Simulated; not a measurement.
Input of the run:

```
crystal:
  lattice:
    - [-1.5885301966, 3.4111498124, 3.671934543]
    - [1.5885301966, -3.4111498124, 3.671934543]
    - [1.5885301966, 3.4111498124, -3.671934543]
  atoms:
    - { symbol: Zr, position: [0.2258012337, 0.7258012337, 0.5] }
    - { symbol: Zr, position: [0.7741987663, 0.2741987663, 0.5] }
    - { symbol: Si, position: [0.6815279374, 0.5, 0.1815279374] }
    - { symbol: Si, position: [0.3184720626, 0.5, 0.8184720626] }
    - { symbol: C, position: [0.0, 0.0, 0.0] }
basis:
  ecutwfc: 420
kpoints:
  mp_grid: { grid: [12, 12, 12] }
  band_path:
    path:
      - [[0.0, 0.0, 0.0], [0.5, 0.5, -0.5], [0.29678871, 0.70321129, -0.29678871]]
      - [[-0.29678871, 0.29678871, 0.29678871], [0.0, 0.0, 0.0], [0.46575046, -0.46575046, 0.46575046]]
      - [[0.53424954, 0.46575046, -0.46575046], [0.5, 0.5, -0.5]]
      - [[0.0, 0.0, 0.0], [0.0, 0.5, 0.0], [0.25, 0.25, 0.25], [0.5, 0.0, 0.0], [0.0, 0.0, 0.0], [0.0, 0.0, 0.5], [0.25, 0.25, 0.25]]
    npoints: 14
hamiltonian:
  xc: pbe
scf:
  occupations: { method: gaussian, width: 0.1 }
  n_extra_bands: 12
output:
  forces: true
  stress: true
  eigenvalues: true
  populations: true
  dos: { projected: true, de: 0.02, nscf_kmesh: { grid: [15, 15, 15] } }
  bader: true
  write_density: true
  write_potential: true
  elf: true
  volumetric_format: npy
```

Run as:
```bash
dft run input.yaml --threads 1 --pin off --max-ram 2560MiB --backend cpu --events-out ev --progress --plain --runs-dir out
```

What will the band structure and density of states look like? The path is Γ–X–F2|Σ0–Γ–Y0|U0–X|Γ–R–W–S–Γ–T–W.

A metal: 2 bands cross the Fermi level along this path. At W the nearest levels lie 0.48 eV below and 0.89 eV above the Fermi level. The density of states at the Fermi level is about 2 per eV and cell (mean within 0.25 eV), or 0.39 per atom. By projected weight, the states within 0.3 eV of the Fermi level are Zr (55 %), Si (30 %) and C (20 %).

The structure is an invented one, so it need not be a known or stable phase.

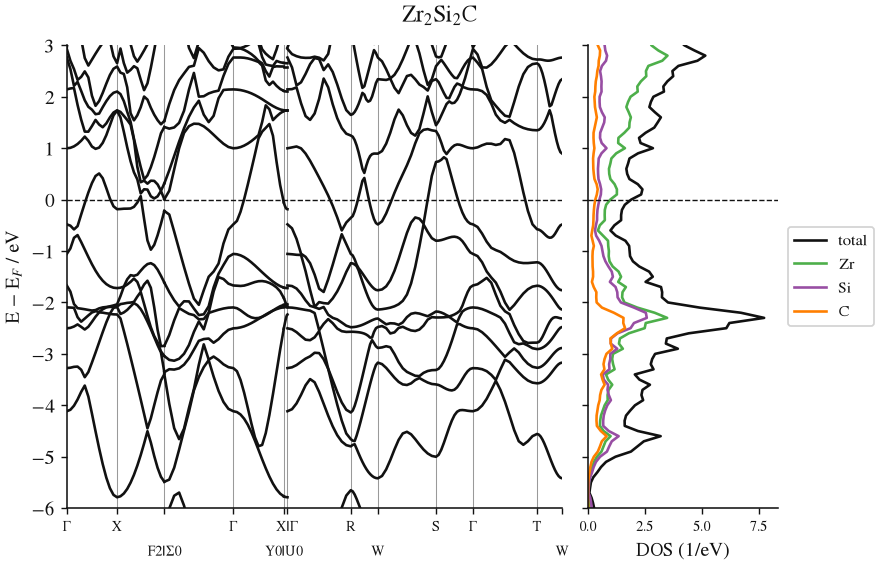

Band structure and density of states. Energies are counted from the Fermi level. The partial curves are projected on Löwdin-orthogonalised atomic shells.

Time and hardware: the PBE single point behind this (5 atoms in its input) needed 55 s on one thread of AMD EPYC 9R45 (Zen 5), with a peak memory of 1 GiB. The host was shared, and the program was a development build.
